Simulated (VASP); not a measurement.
# ZrO2 with rev-vdW-DF2: from relaxation to properties, part 2 of 7

Wanted: the relaxed cell of ZrO2 and its properties. The start is a cell from a database of measured crystal structures.

VASP 6.6.1, plane waves and PAW; the level of theory is named at each step.

So far: The structure; Relaxing cell and atoms (rev-vdW-DF2).

## (2) Relaxing cell and atoms (rev-vdW-DF2) (continued)

Level of this step: rev-vdW-DF2; plane waves and PAW (Zr_sv, O) (VASP).

The steps of the relaxation (22 of 31):

```csv
step,energy less that of the first step (eV),largest force (eV/Å),pressure (GPa),volume (Å³)
1,0.0000,0.2945,2.87,140.62
2,0.0264,0.4580,-4.51,144.93
4,-0.0221,0.0745,-0.14,142.29
5,-0.0235,0.0717,-0.13,142.30
7,-0.0240,0.0270,0.08,142.15
8,-0.0242,0.0173,-0.04,142.23
10,-0.0243,0.0196,0.05,142.17
11,-0.0243,0.0258,0.08,142.14
12,-0.0244,0.0205,0.07,142.15
14,-0.0244,0.0479,-0.11,142.19
15,-0.0246,0.0249,-0.02,142.17
17,-0.0249,0.0233,-0.04,142.15
18,-0.0252,0.0224,-0.08,142.12
20,-0.0252,0.0298,-0.12,142.10
21,-0.0253,0.0260,-0.08,142.07
22,-0.0256,0.0224,-0.02,141.99
24,-0.0256,0.0600,0.32,141.50
25,-0.0259,0.0273,0.17,141.73
27,-0.0263,0.0255,-0.13,141.84
28,-0.0264,0.0172,-0.02,141.76
30,-0.0264,0.0149,0.03,141.73
31,-0.0265,0.0091,0.02,141.73
```

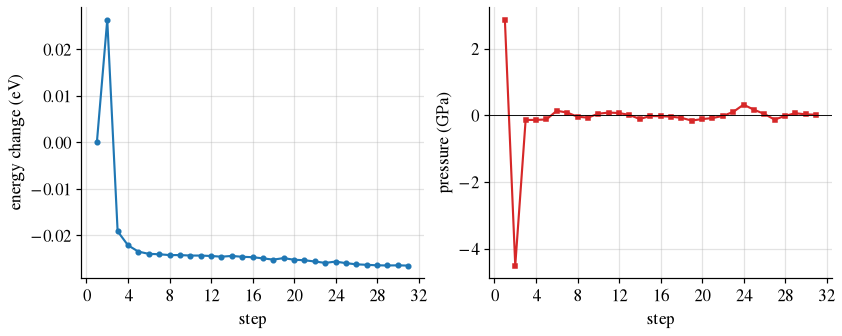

Energy and pressure along the relaxation.

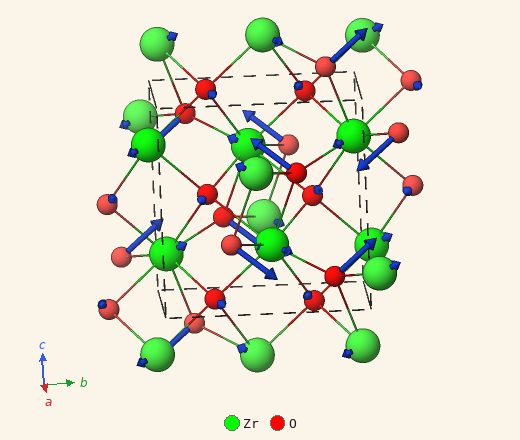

Displacements in the relaxation, exaggerated, measured against the changing cell; the longest in the cell stands for 0.07 Å. Some periodic images of atoms are drawn too.

```csv
cell as run,before,after,change
a (Å),5.146,5.148,+0.0 %
b (Å),5.208,5.248,+0.8 %
c (Å),5.315,5.315,-0.0 %
volume (Å³/atom),11.72,11.81,+0.8 %
```

The atoms that moved most (Å, as changes of fractional coordinates times the final cell):

```csv
atom,dx,dy,dz,length
O6,-0.023,0.051,0.039,0.068
O7,-0.023,-0.051,0.039,0.068
O5,0.023,0.051,-0.039,0.068
O8,0.023,-0.051,-0.039,0.068
Zr2,-0.007,0.013,-0.007,0.016
Zr1,0.007,0.013,0.007,0.016
Zr3,-0.007,-0.013,-0.007,0.016
Zr4,0.007,-0.013,0.007,0.016
```

The relaxed structure:

```xyz
12
Lattice="5.1476 0.0000 0.0000 0.0000 5.2482 0.0000 -0.8545 0.0000 5.2462" Properties=species:S:1:pos:R:3 pbc="T T T"
Zr    1.2464    0.2203    1.1000
Zr    3.4740    2.8444    1.5232
Zr    3.0467    5.0279    4.1463
Zr    0.8191    2.4038    3.7231
O     0.0889    1.7914    1.7692
O     4.6314    4.4155    0.8539
O     4.2042    3.4567    3.4770
O    -0.3383    0.8326    4.3923
O     1.8924    3.9795    2.5188
O     2.8280    1.3554    0.1043
O     2.4007    1.2687    2.7274
O     1.4651    3.8928    5.1419
```

This step gave:

```yaml
electrons: 96
bands: 60
irreducible_k_points: 39
symmetry_operations: 4
free_energy_toten: -96.3552 eV
fermi_energy: 5.900 eV
pressure: 0.01781 GPa
metallic: no
valence_top_at_k: 0, 0, 0
conduction_bottom_at_k: 0.4, 0, 0.2
least_direct_gap_at_k: 0.4, 0, 0.2
scf_cycles_over_all_ionic_steps: 199
gap_on_the_k_mesh: 3.631 eV
least_direct_gap_on_the_k_mesh: 3.675 eV
```

It ends with a largest force of 0.009 eV/Å and a pressure of 0.02 GPa. The volume lies +0.8 % from that of the database's start.

## (3) Single point with fields (rev-vdW-DF2)

A single point on the relaxed cell gives a clean self-consistent state, with density, ELF and potential written out.

INCAR reads:

```
SYSTEM = ZrO2
PREC = Accurate
ENCUT = 520
EDIFF = 1E-06
NELM = 100
ISMEAR = 0
SIGMA = 0.05
LREAL = .FALSE.
ALGO = Normal
GGA = MK
AGGAC = 0
LUSE_VDW = .TRUE.
PARAM1 = 0.1234
PARAM2 = 0.711357
ZAB_VDW = -1.8867
LASPH = .TRUE.
NBANDS = 60
LORBIT = 11
LWAVE = .FALSE.
LCHARG = .TRUE.
ISIF = 2
LELF = .TRUE.
LVHAR = .TRUE.
```

POSCAR reads:

```
ZrO2
1.0
    5.1476340698      0.0000000000      0.0000288461
    0.0000000000      5.2481547154      0.0000000000
   -0.8545391911      0.0000000000      5.2461993768
Zr O
4 8
Direct
    0.2769356940      0.0419720662      0.2096683446
    0.7230643060      0.5419720662      0.2903316554
    0.7230643060      0.9580279338      0.7903316554
    0.2769356940      0.4580279338      0.7096683446
    0.0732571363      0.3413453752      0.3372350184
    0.9267428637      0.8413453752      0.1627649816
    0.9267428637      0.6586546248      0.6627649816
    0.0732571363      0.1586546248      0.8372350184
    0.4473210472      0.7582589404      0.4801142094
    0.5526789528      0.2582589404      0.0198857906
    0.5526789528      0.2417410596      0.5198857906
    0.4473210472      0.7417410596      0.9801142094
```

KPOINTS reads:

```
Automatic mesh
0
Gamma
5 5 5
0 0 0
```

PAW data sets: Zr_sv and O (PBE family, release 64).

Command:

```sh
mpirun -np 8 vasp_std
```

What it wrote:

```text
[banner, memory and clock lines left out]
running    8 mpi-ranks, on    1 nodes
 distrk:  each k-point on    8 cores,    1 groups
 distr:  one band on    1 cores,    8 groups

 POSCAR found type information on POSCAR ZrO
 POSCAR found :  2 types and      12 ions
 [... a notice as in an earlier step ...]

 [... a notice as in an earlier step ...]

 [... a notice as in an earlier step ...]

 LDA part: xc-table for (Slater+PW92), standard interpolation
|                                                                             |
|           W    W    AA    RRRRR   N    N  II  N    N   GGGG   !!!           |
|           W    W   A  A   R    R  NN   N  II  NN   N  G    G  !!!           |
|           W    W  A    A  R    R  N N  N  II  N N  N  G       !!!           |
|           W WW W  AAAAAA  RRRRR   N  N N  II  N  N N  G  GGG   !            |
|           WW  WW  A    A  R   R   N   NN  II  N   NN  G    G                |
|           W    W  A    A  R    R  N    N  II  N    N   GGGG   !!!           |
|                                                                             |
|     The number of bands has been changed from the values supplied in        |
|     The orbitals not found in the WAVECAR file will be initialized with     |
|     random numbers, which is usually adequate. For correlated               |
|     calculations, however, you should redo the groundstate calculation.     |
|     I found NBANDS = 60. Now, NBANDS = 64.                                  |
|                                                                             |

 POSCAR, INCAR and KPOINTS ok, starting setup
 FFT: planning ... GRIDC
 FFT: planning ... GRID_SOFT
 FFT: planning ... GRID
 WAVECAR not read
 entering main loop
       N       E                     dE             d eps       ncg     rms          rms(c)
DAV:   1     0.935671001943E+03    0.93567E+03   -0.53428E+04  4992   0.153E+03
DAV:   2    -0.413953110233E+02   -0.97707E+03   -0.93385E+03  5952   0.436E+02
DAV:   3    -0.115094067593E+03   -0.73699E+02   -0.73222E+02  6688   0.113E+02
DAV:   4    -0.120350968618E+03   -0.52569E+01   -0.52495E+01  7952   0.235E+01
DAV:   5    -0.120609830441E+03   -0.25886E+00   -0.25884E+00  6256   0.391E+00    0.515E+01
DAV:   6    -0.964674878501E+02    0.24142E+02   -0.11214E+02  6448   0.471E+01    0.202E+01
DAV:   7    -0.964554721228E+02    0.12016E-01   -0.80906E+00  6800   0.111E+01    0.137E+01
DAV:   8    -0.963840615790E+02    0.71411E-01   -0.12231E+00  5800   0.545E+00    0.304E+00
DAV:   9    -0.963545500225E+02    0.29512E-01   -0.27278E-01  6208   0.210E+00    0.996E-01
DAV:  10    -0.963568313263E+02   -0.22813E-02   -0.30497E-02  6008   0.986E-01    0.717E-01
DAV:  11    -0.963569870317E+02   -0.15571E-03   -0.39050E-03  6136   0.318E-01    0.508E-02
DAV:  12    -0.963570073273E+02   -0.20296E-04   -0.48907E-04  6472   0.107E-01    0.947E-02
DAV:  13    -0.963569880173E+02    0.19310E-04   -0.14163E-04  6016   0.653E-02    0.246E-02
DAV:  14    -0.963569870838E+02    0.93345E-06   -0.20287E-05  6528   0.229E-02    0.704E-03
DAV:  15    -0.963569873318E+02   -0.24796E-06   -0.12189E-06  3856   0.613E-03
   1 F= -.96356987E+02 E0= -.96356987E+02  d E =-.130708E-19
```

The job ended after 31 s (8 MPI ranks of AMD EPYC 9R45, shared host; peak memory 2 GiB; 4 min of CPU time).

OUTCAR, selected parts (step 3):

```text
  LATTYP: Found a simple monoclinic cell.
 ALAT       =     5.1476340699
 B/A-ratio  =     1.0195275430
 C/A-ratio  =     1.0325793316
 COS(beta)  =    -0.1607629436

 Found     39 irreducible k-points:

   k-points           NKPTS =     39   k-points in BZ     NKDIM =     39   number of bands    NBANDS=     64

   ENCUT  =  520.0 eV  38.22 Ry    6.18 a.u.   9.57  9.76  9.88*2*pi/ulx,y,z

   NELECT =      96.0000    total number of electrons

 E-fermi :   5.9654

 k-point     1 :       0.0000    0.0000    0.0000
  band No.  band energies     occupation
    ...
     44       4.8439      2.00000
     45       5.0089      2.00000
     46       5.2100      2.00000
     47       5.4799      2.00000
     48       5.6597      2.00000
     49       9.5752      0.00000
     50      10.0550      0.00000
     51      10.3068      0.00000
     52      10.5435      0.00000
     53      10.5917      0.00000
    ...

 k-point     2 :       0.2000    0.0000    0.0000
  band No.  band energies     occupation
    ...
     44       4.8667      2.00000
     45       4.9805      2.00000
     46       5.1604      2.00000
     47       5.1957      2.00000
     48       5.6336      2.00000
     49       9.7440      0.00000
     50       9.7629      0.00000
     51      10.1769      0.00000
     52      10.4663      0.00000
     53      10.8552      0.00000
    ...

Total vdW correction in eV:     14.8981468

  Total        0.0260149     -0.0007714      0.0385355      0.0000000      0.0000000     -0.0025727
  in kB        0.2940853     -0.0087208      0.4356241      0.0000000      0.0000000     -0.0290835
  external PRESSURE =       0.2403296 kB  Pullay stress =       0.0000000 kB

 POSITION                                       TOTAL-FORCE (eV/Angst)
 -----------------------------------------------------------------------------------
      1.24639      0.22028      1.09997         0.003415      0.001156     -0.000769
      3.47397      2.84435      1.52316        -0.003415      0.001156      0.000769
      3.04670      5.02788      4.14626        -0.003415     -0.001156      0.000769
      0.81912      2.40380      3.72307         0.003415     -0.001156     -0.000769
      0.08892      1.79143      1.76920        -0.002645     -0.002499     -0.004380
      4.63144      4.41551      0.85392         0.002645     -0.002499      0.004380
      4.20417      3.45672      3.47702         0.002645      0.002499      0.004380
     -0.33835      0.83264      4.39230        -0.002645      0.002499     -0.004380
      1.89237      3.97946      2.51879         0.006369      0.001129      0.006493
      2.82800      1.35538      0.10434        -0.006369      0.001129     -0.006493
      2.40073      1.26869      2.72744        -0.006369     -0.001129     -0.006493
      1.46510      3.89277      5.14189         0.006369     -0.001129      0.006493
 -----------------------------------------------------------------------------------
    total drift:                               -0.000000      0.000000      0.000000

  FREE ENERGIE OF THE ION-ELECTRON SYSTEM (eV)
  ---------------------------------------------------
  free  energy   TOTEN  =       -96.3569873318 eV

  energy  without entropy=      -96.3569873318  energy(sigma->0) =      -96.35698733

Total vdW correction in eV:     14.8981681

 total charge
# of ion       s       p       d       tot
------------------------------------------
    1        2.179   6.056   1.382   9.617
    2        2.179   6.056   1.382   9.617
    3        2.179   6.056   1.382   9.617
    4        2.179   6.056   1.382   9.617
    5        1.560   3.522   0.000   5.082
    6        1.560   3.522   0.000   5.082
    7        1.560   3.522   0.000   5.082
    8        1.560   3.522   0.000   5.082
    9        1.554   3.522   0.000   5.076
   10        1.554   3.522   0.000   5.076
   11        1.554   3.522   0.000   5.076
   12        1.554   3.522   0.000   5.076
--------------------------------------------------
tot         21.174  52.400   5.529  79.103

[... 4 parts as in an earlier step ...]

[... 7 further parts left out ...]
```

Numbers from this step:

* SCF cycles: 15
* bands: 64
* free energy (TOTEN): -96.3570 eV
* Fermi energy: 5.965 eV
* pressure: 0.02403 GPa

Valence electrons inside each PAW sphere by angular momentum. Sphere charges, by row:

```csv
atom,s (e),p (e),d (e),tot (e)
Zr1,2.179,6.056,1.382,9.617
Zr2,2.179,6.056,1.382,9.617
Zr3,2.179,6.056,1.382,9.617
Zr4,2.179,6.056,1.382,9.617
O5,1.56,3.522,0,5.082
O6,1.56,3.522,0,5.082
O7,1.56,3.522,0,5.082
O8,1.56,3.522,0,5.082
O9,1.554,3.522,0,5.076
O10,1.554,3.522,0,5.076
O11,1.554,3.522,0,5.076
O12,1.554,3.522,0,5.076
```

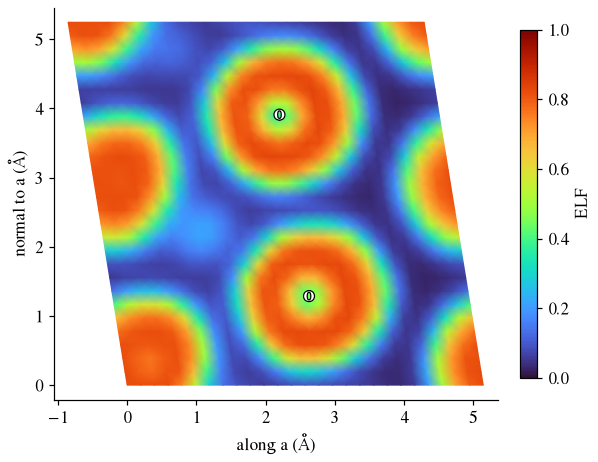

ELF in the ac plane at fractional y = 0.242, with atoms of O within 0.2 Å of it. It is the smooth field of the valence electrons, not physical close to the nuclei. The map starts off the cell's origin, so that atoms lie inside it.

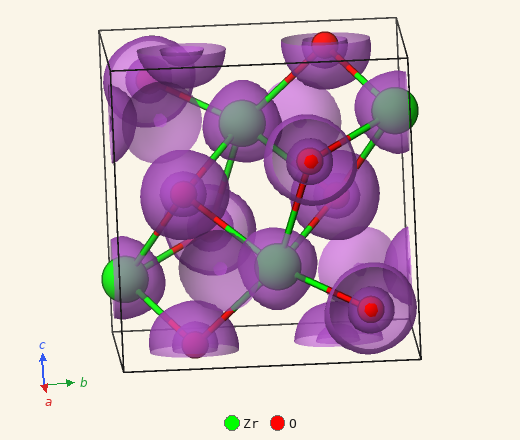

Surface of ELF = 0.76.

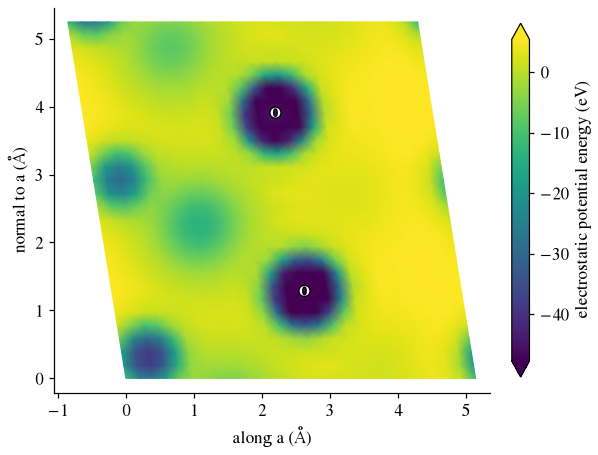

Electrostatic potential energy in the ac plane at fractional y = 0.242, with atoms of O within 0.2 Å of it. With pseudopotentials it is smooth inside the atoms' cores, unlike the true potential. The map starts off the cell's origin, so that atoms lie inside it.

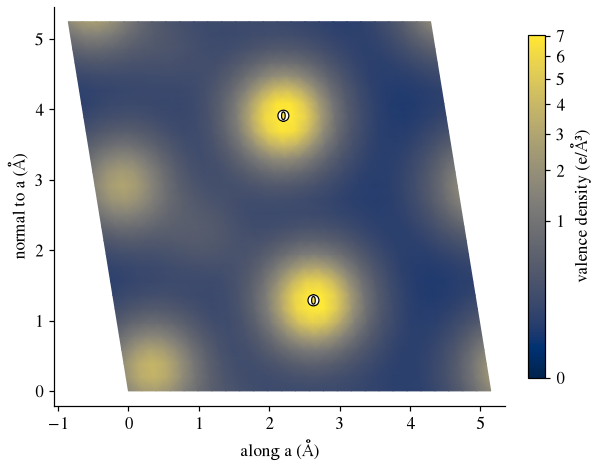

Valence density in the ac plane at fractional y = 0.242, with atoms of O within 0.2 Å of it. It is the smooth field of the valence electrons, not physical close to the nuclei. The map starts off the cell's origin, so that atoms lie inside it. The colour scale is stretched toward low values.

In this run the pressure is 0.02 GPa, small enough to go on.

[end of part 2 of 7]

[Lines on the potential files, build, host, timing and source positions are cut from VASP's logs without a mark.]

[Logs are printed without paths, hosts, clocks, repeated set-up lines and the standing remarks that a program may print on its own settings, such as how far it seeks lower states.]

[Hosts, paths, dates, database ids (printed as entryN), source tags and the programs' standing remarks are cut or masked in the printed files.]

[A measured line is paired with the nearest computed mode of its activity, which favours agreement.]

[In band tables of VASP the shares of atoms and orbitals are scaled to a sum of 1 inside the atoms' spheres.]
